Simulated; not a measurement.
# Molecular dynamics, with input and output: C₂H₄AlI (part 1 of 2)

System: C₂H₄AlI.
Method: RKS r2SCAN/def2-SVP.

The geometry comes from this level: PBE0-D4/def2-TZVP. Figures and captions count atoms from 1; the log counts them from 0 in places.

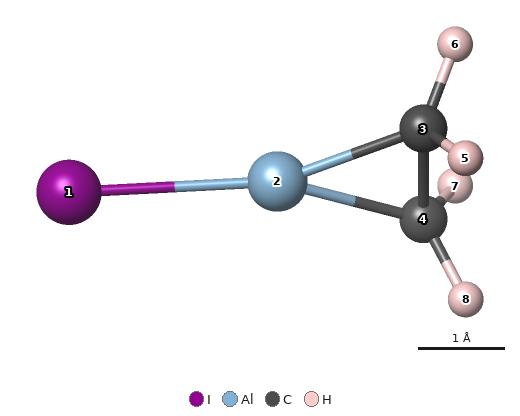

**Figure 1.** The starting structure (ball-and-stick view, seen at a tilt; atoms are numbered from 1 in the order of the input). Sticks mark near contacts.

Input:
```yaml
crystal:
  periodic: [false, false, false]
  atoms:
    - {symbol: I, position_ang: [-1.564918, -0.489780, 3.243644]}
    - {symbol: Al, position_ang: [-0.506330, -0.165582, 1.060729]}
    - {symbol: C, position_ang: [0.514257, 0.774131, -0.227679]}
    - {symbol: C, position_ang: [-0.043343, -0.651254, -0.709683]}
    - {symbol: H, position_ang: [1.599900, 0.837716, -0.177795]}
    - {symbol: H, position_ang: [0.116503, 1.622598, -0.781772]}
    - {symbol: H, position_ang: [-0.754011, -0.600132, -1.532782]}
    - {symbol: H, position_ang: [0.730243, -1.384699, -0.930461]}
basis:
  gaussian: {orbitals: def2-SVP}
hamiltonian: {xc: {name: r2SCAN}}
md: {timestep: 0.5 fs, n_steps: 20, ensemble: nvt_langevin, temperature: 300, initial_velocities: maxwell_boltzmann, friction: 0.01, seed: 712}
```

Run on 2 threads of Arm Neoverse V2, 23 GiB of memory available, shared host.

Launched with:
```bash
dft run in.yaml --threads 2 --pin off --events-out ev --progress --plain --max-ram 4352MiB
```

The program's output:
```
Functional definition: r2SCAN
  name "r2SCAN"
  cite "Furness, Kaplan, Ning, Perdew & Sun, J. Phys. Chem. Lett. 11, 8208 (2020) doi:10.1021/acs.jpclett.0c02405"
  cite "Furness, Kaplan, Ning, Perdew & Sun, J. Phys. Chem. Lett. 11, 9248 (2020) doi:10.1021/acs.jpclett.0c03077"
  parent r2scan
  parameter k0 = 0.174
  parameter k1 = 0.065
  parameter a1 = 4.9479
  exchange = r2scan_x(k0 = k0, k1 = k1, a1 = a1)
  correlation = r2scan_c
1057 factors; their error is unknown
mean field evaluation 1: about -16823.0813 eV, gradient 6.3e1 eV
mean field evaluation 2: about -16772.5973 eV, gradient 1.2e2 eV
mean field evaluation 4: about -16834.1107 eV, gradient 8.6e0 eV
mean field evaluation 8: about -16834.2964 eV, gradient 2.6e-1 eV
mean field -16834.29653033 eV, -618.6489867938 hartree, gradient 7.8e-5 eV, S^2 0.000000; 0 other end points of the search recorded, 0 dependent functions left out
the calculation of the forces begins
reference -16834.29654036 eV, -618.6489871622 hartree; 27, 27 occupied and 65, 65 virtual orbitals, 1057 factors
md step     0: t =     0.00 fs  T =   262.5 K  F+E_penalty+E_count = -16834.29653033 eV  E_kin = 0.271446 eV  (26 SCF iters)
these checks for a lower state are left out or cut short: starts, cluster_reference, orbital_swaps, neighbouring_geometries, increment
1057 factors; their error is unknown
mean field evaluation 16: about -16834.3272 eV, gradient 7.5e-1 eV
mean field -16834.29024553 eV, -618.6487558316 hartree, gradient 1.8e-5 eV, S^2 0.000000; 0 other end points of the search recorded, 0 dependent functions left out
[... from here on the field's lines of each further geometry are left out, up to the last ...]
md step     1: t =     0.50 fs  T =   254.0 K  F+E_penalty+E_count = -16834.29024553 eV  E_kin = 0.262627 eV  (32 SCF iters)
md step     2: t =     1.00 fs  T =   228.7 K  F+E_penalty+E_count = -16834.27953416 eV  E_kin = 0.236444 eV  (30 SCF iters)
md step     3: t =     1.50 fs  T =   217.7 K  F+E_penalty+E_count = -16834.26711868 eV  E_kin = 0.225104 eV  (30 SCF iters)
md step     4: t =     2.00 fs  T =   207.8 K  F+E_penalty+E_count = -16834.25505331 eV  E_kin = 0.214872 eV  (31 SCF iters)
md step     5: t =     2.50 fs  T =   185.5 K  F+E_penalty+E_count = -16834.24509018 eV  E_kin = 0.191811 eV  (31 SCF iters)
md step     6: t =     3.00 fs  T =   186.5 K  F+E_penalty+E_count = -16834.23648169 eV  E_kin = 0.192826 eV  (31 SCF iters)
md step     7: t =     3.50 fs  T =   183.4 K  F+E_penalty+E_count = -16834.22788520 eV  E_kin = 0.189661 eV  (31 SCF iters)
md step     8: t =     4.00 fs  T =   162.8 K  F+E_penalty+E_count = -16834.21958137 eV  E_kin = 0.168374 eV  (31 SCF iters)
md step     9: t =     4.50 fs  T =   166.1 K  F+E_penalty+E_count = -16834.21121233 eV  E_kin = 0.171787 eV  (31 SCF iters)
md step    10: t =     5.00 fs  T =   157.8 K  F+E_penalty+E_count = -16834.20172671 eV  E_kin = 0.163195 eV  (31 SCF iters)
md step    11: t =     5.50 fs  T =   137.1 K  F+E_penalty+E_count = -16834.19054884 eV  E_kin = 0.141796 eV  (31 SCF iters)
md step    12: t =     6.00 fs  T =   127.6 K  F+E_penalty+E_count = -16834.17841501 eV  E_kin = 0.131998 eV  (31 SCF iters)
md step    13: t =     6.50 fs  T =   125.0 K  F+E_penalty+E_count = -16834.16647681 eV  E_kin = 0.129286 eV  (31 SCF iters)
md step    14: t =     7.00 fs  T =   122.5 K  F+E_penalty+E_count = -16834.15591958 eV  E_kin = 0.126679 eV  (31 SCF iters)
md step    15: t =     7.50 fs  T =   114.7 K  F+E_penalty+E_count = -16834.14715171 eV  E_kin = 0.118618 eV  (31 SCF iters)
md step    16: t =     8.00 fs  T =   102.5 K  F+E_penalty+E_count = -16834.14347937 eV  E_kin = 0.105968 eV  (30 SCF iters)
md step    17: t =     8.50 fs  T =   119.2 K  F+E_penalty+E_count = -16834.14791995 eV  E_kin = 0.123266 eV  (31 SCF iters)
md step    18: t =     9.00 fs  T =   144.5 K  F+E_penalty+E_count = -16834.16010644 eV  E_kin = 0.149376 eV  (31 SCF iters)
md step    19: t =     9.50 fs  T =   152.2 K  F+E_penalty+E_count = -16834.17550768 eV  E_kin = 0.157426 eV  (31 SCF iters)
the calculation of the forces begins
reference -16834.18979212 eV, -618.6450642366 hartree; 27, 27 occupied and 65, 65 virtual orbitals, 1057 factors
1057 factors; their error is unknown
mean field evaluation 192: about -16834.1898 eV, gradient 2.3e-3 eV
mean field -16834.18978206 eV, -618.6450638671 hartree, gradient 2.5e-5 eV, S^2 0.000000; 1 other end points of the search recorded, 0 dependent functions left out
the calculation of the forces begins
reference -16834.18979212 eV, -618.6450642366 hartree; 27, 27 occupied and 65, 65 virtual orbitals, 1057 factors
md step    20: t =    10.00 fs  T =   163.8 K  F+E_penalty+E_count = -16834.18978206 eV  E_kin = 0.169347 eV  (29 SCF iters)
```

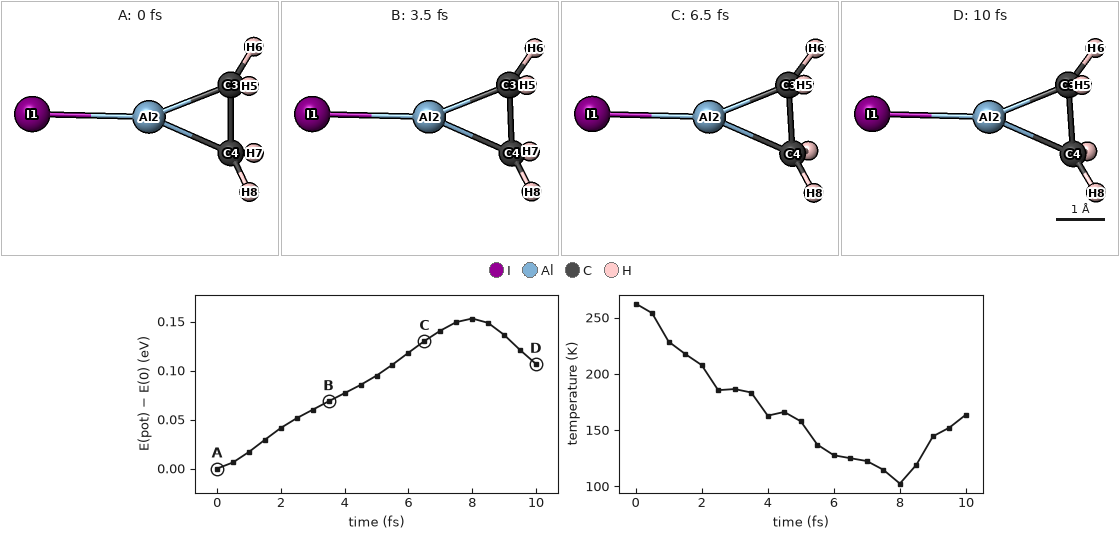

**Figure 2.** Frames of the molecular dynamics (ball-and-stick, seen at a tilt) above the curves, on which the letters mark them. The trajectory kept here has 21 frames over 10 fs. The temperature starts at 262 K, ranges from 102 to 262 K and averages 133 K over the second half. The potential energy ends 0.107 eV above its first value. After an unweighted best fit of the last frame on the first, the root-mean-square displacement is 0.10 Å.

```
Total energy: -16834.18979212 eV, -618.6450642366 hartree
Atom 0 at    -1.567005    -0.486463     3.247041 Å, force     0.010337     0.016797     0.040764 eV/Å
Atom 1 at    -0.490009    -0.158397     1.065229 Å, force    -0.676717    -1.041429     0.424495 eV/Å
Atom 2 at     0.429671     0.785152    -0.207261 Å, force    -0.446964     0.412344    -1.300477 eV/Å
Atom 3 at    -0.027959    -0.666505    -0.751861 Å, force    -0.405445     0.291350     1.091386 eV/Å
Atom 4 at     1.486979     0.881757    -0.061808 Å, force     1.105897     0.039255     0.019530 eV/Å
Atom 5 at     0.071002     1.602767    -0.835815 Å, force    -0.001126     0.352456    -0.032103 eV/Å
Atom 6 at    -0.898082    -0.625633    -1.434093 Å, force     0.348628    -0.003006    -0.055215 eV/Å
Atom 7 at     0.755860    -1.357735    -1.070853 Å, force     0.065390    -0.067766    -0.188379 eV/Å
Dipole moment:     0.050415     0.054345    -0.015439 e Å
```

Trajectory as extended XYZ (Å, eV, eV/Å), 21 frames, from step=0 to step=20:
```
8
Properties=species:S:1:pos:R:3:forces:R:3 step=0 time_fs=0.0 energy=-16834.29653 temperature=262.5
I    -1.5649   -0.4898    3.2436   -0.0439  -0.0134   0.0905
Al   -0.5063   -0.1656    1.0607   -0.1226  -0.0376   0.2535
C     0.5143    0.7741   -0.2277   -0.1257  -0.1755   0.0804
C    -0.0433   -0.6513   -0.7097   -0.0037   0.1359   0.1858
H     1.5999    0.8377   -0.1778    0.3931   0.0488   0.0063
H     0.1165    1.6226   -0.7818   -0.1187   0.3196  -0.2020
H    -0.7540   -0.6001   -1.5328   -0.2451  -0.0034  -0.3112
H     0.7302   -1.3847   -0.9305    0.2667  -0.2743  -0.1033
8
Properties=species:S:1:pos:R:3:forces:R:3 step=1 time_fs=0.5 energy=-16834.29025 temperature=254.0
I    -1.5646   -0.4898    3.2439   -0.0392  -0.0097   0.0844
Al   -0.5056   -0.1654    1.0604   -0.1582  -0.1134   0.2700
C     0.5093    0.7735   -0.2250    0.1395  -0.0742  -0.0272
C    -0.0431   -0.6518   -0.7142    0.0867   0.2292   0.5770
H     1.6031    0.8418   -0.1697    0.0923   0.0281  -0.0242
H     0.1091    1.6164   -0.7877   -0.0764   0.3247  -0.1642
H    -0.7633   -0.6021   -1.5180   -0.4103   0.0198  -0.5516
H     0.7311   -1.3768   -0.9358    0.3656  -0.4045  -0.1641
8
Properties=species:S:1:pos:R:3:forces:R:3 step=2 time_fs=1.0 energy=-16834.27953 temperature=228.7
I    -1.5645   -0.4899    3.2442   -0.0340  -0.0062   0.0769
Al   -0.5049   -0.1651    1.0600   -0.1962  -0.1883   0.2971
C     0.5042    0.7729   -0.2226    0.4167   0.0370  -0.1302
C    -0.0431   -0.6526   -0.7182    0.1849   0.2845   0.8814
H     1.6068    0.8461   -0.1619   -0.2193   0.0047  -0.0575
H     0.1016    1.6108   -0.7933   -0.0327   0.3225  -0.1247
H    -0.7738   -0.6031   -1.5048   -0.5240   0.0292  -0.7275
H     0.7339   -1.3701   -0.9404    0.4045  -0.4834  -0.2156
8
Properties=species:S:1:pos:R:3:forces:R:3 step=3 time_fs=1.5 energy=-16834.26712 temperature=217.7
I    -1.5644   -0.4899    3.2444   -0.0288  -0.0027   0.0698
Al   -0.5042   -0.1646    1.0596   -0.2385  -0.2628   0.3312
C     0.4989    0.7725   -0.2203    0.6708   0.1524  -0.2390
C    -0.0432   -0.6535   -0.7219    0.2783   0.2963   1.0896
H     1.6101    0.8499   -0.1543   -0.5025  -0.0166  -0.0900
H     0.0945    1.6060   -0.7990    0.0135   0.3092  -0.0797
H    -0.7854   -0.6033   -1.4934   -0.5735   0.0265  -0.8286
H     0.7382   -1.3655   -0.9444    0.3806  -0.5024  -0.2533
8
Properties=species:S:1:pos:R:3:forces:R:3 step=4 time_fs=2.0 energy=-16834.25505 temperature=207.8
I    -1.5643   -0.4899    3.2445   -0.0245   0.0003   0.0650
Al   -0.5034   -0.1641    1.0594   -0.2829  -0.3382   0.3626
C     0.4938    0.7722   -0.2178    0.8752   0.2745  -0.3598
C    -0.0432   -0.6546   -0.7253    0.3741   0.2645   1.2147
H     1.6123    0.8541   -0.1461   -0.7339  -0.0389  -0.1212
H     0.0881    1.6018   -0.8049    0.0618   0.2818  -0.0257
H    -0.7976   -0.6027   -1.4839   -0.5648   0.0170  -0.8633
H     0.7434   -1.3633   -0.9492    0.2951  -0.4610  -0.2722
8
Properties=species:S:1:pos:R:3:forces:R:3 step=5 time_fs=2.5 energy=-16834.24509 temperature=185.5
I    -1.5644   -0.4899    3.2446   -0.0210   0.0029   0.0618
Al   -0.5025   -0.1634    1.0594   -0.3265  -0.4120   0.3881
C     0.4888    0.7721   -0.2151    1.0243   0.4062  -0.4953
C    -0.0431   -0.6557   -0.7284    0.4327   0.2064   1.2468
H     1.6130    0.8583   -0.1382   -0.9092  -0.0603  -0.1475
H     0.0828    1.5990   -0.8110    0.1122   0.2342   0.0408
H    -0.8102   -0.6019   -1.4771   -0.4833   0.0020  -0.8196
H     0.7495   -1.3625   -0.9549    0.1707  -0.3795  -0.2751
8
Properties=species:S:1:pos:R:3:forces:R:3 step=6 time_fs=3.0 energy=-16834.23648 temperature=186.5
I    -1.5645   -0.4898    3.2447   -0.0176   0.0053   0.0587
Al   -0.5017   -0.1629    1.0596   -0.3704  -0.4839   0.4142
C     0.4841    0.7721   -0.2125    1.1521   0.5218  -0.6192
C    -0.0426   -0.6566   -0.7313    0.4185   0.1362   1.1815
H     1.6127    0.8617   -0.1304   -1.0431  -0.0793  -0.1685
H     0.0796    1.5968   -0.8164    0.1493   0.1985   0.0951
H    -0.8245   -0.6004   -1.4724   -0.3124  -0.0223  -0.6909
H     0.7561   -1.3625   -0.9609    0.0236  -0.2763  -0.2709
```

Run time: the run behind this (8 atoms in its input) took 60 s on 2 threads of Arm Neoverse V2. The machine was shared, and the program was a development build.
